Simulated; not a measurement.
# Li2O (Fm-3m): H_i (bond centre, by O), q = +1, part 2 of 2

One charge state (+1) of a hydrogen interstitial in Li2O (Fm-3m), run in a cell of 81 host atoms with 1 H put in.

Plane-wave PAW DFT, PBEsol; relaxation and single points of a defect supercell at fixed charge in a uniform background.

So far: Set-up; Geometry, PBEsol.

### 3. Single point on the relaxed structure

Level of this step: plane-wave PAW DFT, PBEsol; single point of a charged defect supercell on the structure relaxed with PBEsol; PAW set soft_1.

The relaxed structure is kept and the sampling changed to a 2×2×2 shifted mesh. This run also reports how far each state near the gap is spread.

The sampling is now a 2×2×2 shifted mesh.

File qp1.point/input.yaml:

```yaml
crystal:
  checkpoint: "../qp1.relax.run"
  host: checkpoint
total_charge: 1
basis:
  ecutwfc: 420
  xc_grid: 2
hamiltonian:
  xc: pbesol
  pseudopotentials: { kind: paw, paw: { folder: soft_1 }, xc_functional: pbe }
kpoints:
  mp_grid: { grid: [2, 2, 2], shift: [0.5, 0.5, 0.5] }
scf:
  occupations: { method: fermi_dirac, width: 0.01 }
  max_iter: 80
output:
  forces: true
  eigenvalues: true
  charged_corrections:
    epsilon: 2.94
    static_epsilon: 7.44
    defect_position: [0.625, 0.291667, 0.625]
  eigenstates: { localisation: true }
  populations: true
  band_densities: [{ bands: [v1, v1] }, { bands: [c1, c1] }]
  write_density: true
  write_potential: true
  volumetric_format: npy
checkpoint:
  read: "../qp1.relax.run"
  write: "../qp1.point.run"
  compress: false
  write_wavefunctions: false
  write_every: 100000
```

Launch:

```console
$ dft run input.yaml --threads 4 --pin off --max-ram 7536MiB --backend cpu --events-out ev --progress --plain --runs-dir out
```

Numbers of over 12 decimals in the logs are rounded to 6 here.

Output:

```text
[...]
crystal.checkpoint: the structure is that of <dir>, a `relax` run, at its step 10: its result, under pbesol at a charge of 1 e; 82 atoms read, 0 with a starting moment; crystal.structure_sha256 for this input is
[...]
Crystal: 82 atoms, lattice volume = 647.690 Å³
Basis set: ecut = 420 eV, 12627 PW (Γ), exchange–correlation on 144×144×144 points (8 copies of the dense FFT grid, shifted against one another)
Bands: 244, of which v1, the nominal top of the filled ones, is band 162 counted from 1 (161 counted from 0)
Symmetry: 1 space group operations
[...]
k-points: 4 of 8 (time reversal used)
[...]
SCF iter   6: F=-26206.748160 eV  HF=-26206.748160 eV  |F-HF|=2.65e-8  |Δ(HF+E_count)|=   6.58e-8  Δρ=2.60e-6  dr2=3.39e-8  ethr=3.09e-11  ⟨swp⟩=22.2  Hψ=7836  notcnv=0
SCF 1 converged in 6 iterations: F = -26206.748160 eV  dr2 = 3.39e-8
[...]
SCF converged after 6 iterations
Free energy (F): -26206.748160 eV
[...]
Internal energy: -26206.748160 eV  (E = F + TS)
E sigma→0 (E₀):  -26206.748160 eV
Fermi energy:    5.352687 eV
[...]
--- Forces (eV/Å), atoms counted from 1 ---
  atom   1  Li     0.01082071     0.01126367     0.00414739
  atom   2  Li    -0.00791411    -0.01139815    -0.00682884
  [... 28 atoms left out ...]
  atom  31  Li     0.01244304     0.01236248     0.00844884
  [... 2 atoms left out ...]
  atom  34  Li     0.00704172     0.00734993     0.00772533
  [... 9 atoms left out ...]
  atom  44  Li    -0.01281197    -0.00808673    -0.00387862
  atom  45  O      0.00417593    -0.00406194    -0.00374563
  [... 16 atoms left out ...]
  atom  62  Li    -0.00757299    -0.00811522    -0.00488798
  atom  63  O     -0.00306687     0.00465652    -0.00500200
  [... 4 atoms left out ...]
  atom  68  Li    -0.00837034    -0.00849871    -0.00815893
  atom  69  O     -0.00305163    -0.00534072     0.00400882
  [... 2 atoms left out ...]
  atom  72  O      0.03917216    -0.00142287    -0.00230174
  [... 9 atoms left out ...]
  atom  82  H     -0.03791399     0.00557809     0.00431475
  max |Σ_I F_I| component: 1.30e-5 eV/Å
--- Charged-cell corrections in eV (Makov–Payne, q = +1.000 e, ε = 2.940 of the electrons, 7.440 with the ions) ---
[...]
E_corr1          = +0.817507  (monopole, q²α_M/2εL)
  F Makov-Payne    = n/a  (the rows are of the electrons' constant alone; dft place-levels tells what screens the charge)
[...]
--- Band table (eV) ---
[...]
[... further k-points left out ...]
--- Löwdin populations: 82 sites ---
  site symbol       q [e]
     0     Li      2.2815
     1     Li      2.2805
  [... 28 atoms left out ...]
    30     Li      2.2691
  [... 2 atoms left out ...]
    33     Li      2.2731
  [... 9 atoms left out ...]
    43     Li      2.2732
    44      O      7.2733
  [... 16 atoms left out ...]
    61     Li      2.2695
    62      O      7.2590
  [... 4 atoms left out ...]
    67     Li      2.2695
    68      O      7.2590
  [... 2 atoms left out ...]
    71      O      6.9492
  [... 9 atoms left out ...]
    81      H      0.7166
  spilling = 0.013067 (of n_electrons = 324.000000)
--- Band densities, each state counted as filled ---
  window                                       electrons  max residual (eV)  cut levels
  bands: [v1, v1]                               2.000000             3.4e-9           0
  bands: [c1, c1]                               2.000000             1.6e-4           0
```

Run time: 22 s. Hardware: 4 threads of Intel Xeon 6975P-C (Granite Rapids), shared host; peak memory 3.1 GiB.

The column dr2 measures how far the density is from self-consistency, as an energy; F and HF (Harris–Foulkes) agree once it is small.

Under PBEsol at a 2×2×2 shifted mesh the largest force component on this structure is 0.04 eV/Å.

From eigenstates.tsv, first k-point; energies on the run's zero. The participation number counts the atoms that a state is spread over, of 82; bands count from 0.

```
spin  band  energy (eV)  occupation  participation  largest share on  share
both   156        2.665        2.00           25.7                O6   0.09
both   157        2.736        2.00           33.3               O21   0.05
both   158        2.746        2.00           33.4               O33   0.04
both   159        2.759        2.00           27.4               O48   0.07
both   160        2.944        2.00           30.0               O48   0.05
both   161        2.954        2.00           30.3               O48   0.05
both   162        7.755        0.00           13.7               H82   0.22
both   163        8.532        0.00           74.3              Li31   0.02
both   164        8.606        0.00           75.8              Li62   0.02
both   165        8.614        0.00           71.8              Li17   0.02
both   166        8.907        0.00           74.7               H82   0.03
```

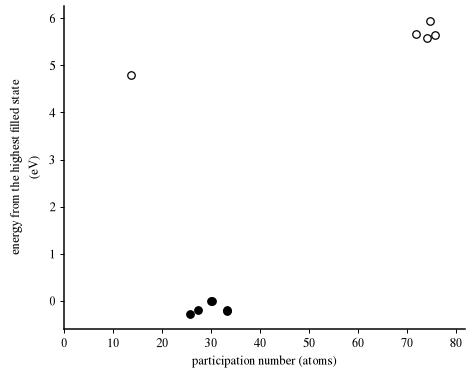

States next to the filling edge at the first k-point: energy against spread. Filled marks are occupied, open marks empty.

Under PBEsol at the first k-point of a 2×2×2 shifted mesh, the highest filled state is spread over 30 of 82 atoms, and the lowest empty one, 4.80 eV above it, is spread over 14 of 82 atoms.

Valence electrons by atom (Löwdin), nearest atoms first, with the excess over far atoms of the same element, which can also hold differences between inequivalent host sites (the log counts sites from 0):

```
atom  distance from the centre (Å)  electrons  excess
 H82                          0.88      0.717       -
 O72                          0.98      6.949  -0.321
Li31                          1.25      2.269  -0.012
Li44                          1.96      2.273  -0.008
Li62                          2.11      2.269  -0.011
Li68                          2.12      2.269  -0.011
 O63                          2.46      7.259  -0.012
 O69                          2.47      7.259  -0.012
```

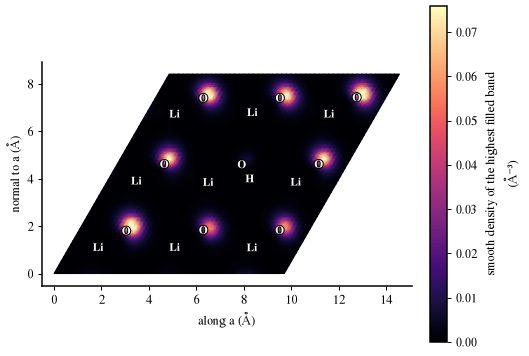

Smooth density of the highest filled band in the ac plane at fractional y = 0.292, through the centre, with atoms of Li and O and H within 0.45 Å of it.

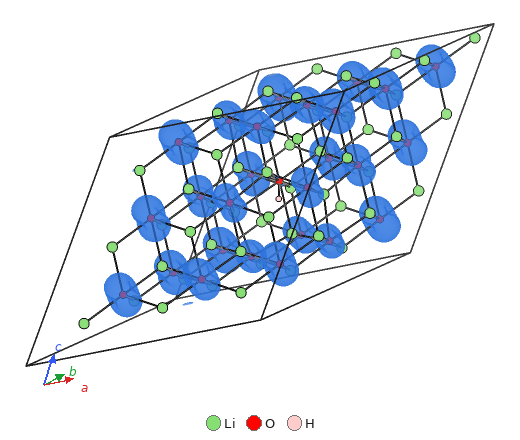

Surface of smooth density of the highest filled band = 0.0084 Å⁻³, which holds about 70 % of the integral of its size.

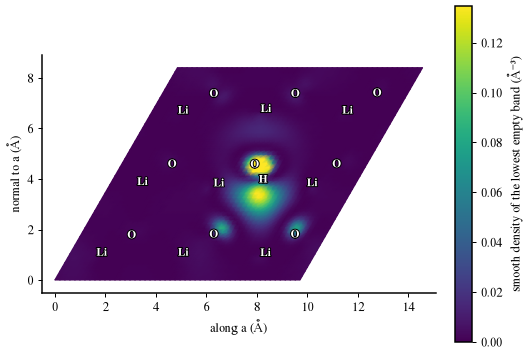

Smooth density of the lowest empty band in the ac plane at fractional y = 0.292, through the centre, with atoms of Li and O and H within 0.45 Å of it.

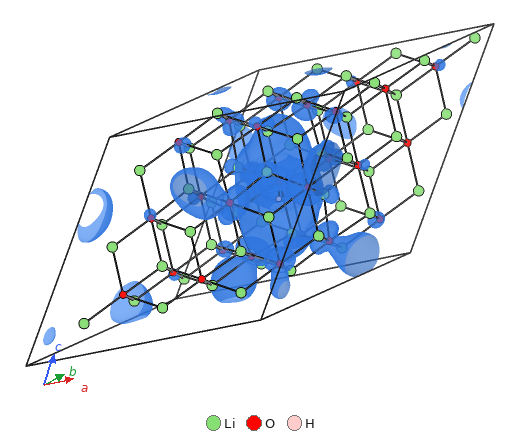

Surface of smooth density of the lowest empty band = 0.0048 Å⁻³, which holds about 70 % of the integral of its size.

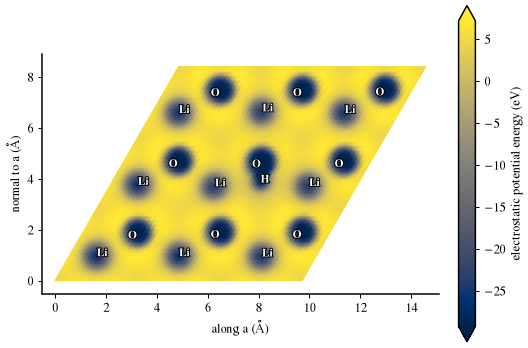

Electrostatic potential energy in the ac plane at fractional y = 0.292, through the centre, with atoms of Li and O and H within 0.45 Å of it. With pseudopotentials it is smooth inside the atoms' cores, unlike the true potential.

From the caveats of place-levels on the PBEsol run of this state at a 2×2×2 shifted mesh, each cut to its opening words:

- charge +1: it parts from the run at its places by a charge that spreads by about 2 Å along one vector (1.4 Å or more is wide), by its potential at epsilon 2.94, taken for [...]
- charge +1: its displacements don't fall off away from the defect: farther atoms stand 0.015 Å off the host's places

### 4. What came out

* charge: +1
* total moment: none, the run has no spin polarisation
* energy gained in the first finished relaxation of this state as set up: 4.39 eV, from the start as set up
* largest displacement from the places given at the start: 0.88 Å
* neighbours of H82: O 0.98, Li 1.85, Li 1.86, Li 1.86, Li 1.88, O 2.59, O 2.59, O 2.62, O 2.63 Å
* highest filled state at the first k-point: spread over 30 of 82 atoms
* lowest empty state at the first k-point: 4.80 eV above it, spread over 14 of 82 atoms

**Reading.** At charge +1 the cell relaxes by 4.39 eV from its start (a figure that depends in part on that start) in its first finished relaxation; after the last one (PBEsol) atoms stand up to 0.88 Å from the places given at the start; at the first k-point the highest filled state is spread over 30 of 82 atoms and the lowest empty one lies 4.80 eV above it. place-levels (PBEsol) holds charge +1 at 0 μB, and puts (+1/0) at 3.15 eV (no change of the lowest state) above the valence top, with a gap of 4.88 eV. The energy fell by 4.386 eV from the randomly displaced start; against the sites as typed, H82 ends farthest off, by 0.88 Å, once the mean shift is taken out. H82 ends 0.88 Å from where it was put, so the defect's name tells the start alone. Against a neutral run at the same places, place-levels reads the difference in charge as wide (1.99 Å where it is widest against the cell, wide from 1.37 Å); the carrier so read can be that of either run. Limits: PBEsol makes the gap too small and tends to spread out bound carriers.

[Logs are printed without paths, hosts, clocks, repeated set-up lines and the standing remarks that a program may print on its own settings, such as how far it seeks lower states.]

[Hosts, paths, dates, database ids (printed as entryN), source tags and the programs' standing remarks are cut or masked in the printed files.]

[A defect's name tells the site on which it was built; relaxed atoms can leave that site.]

[For some hosts the program warned that the k-mesh of the response run may be too coarse for force constants and the static dielectric constant; such warnings are not shown here.]
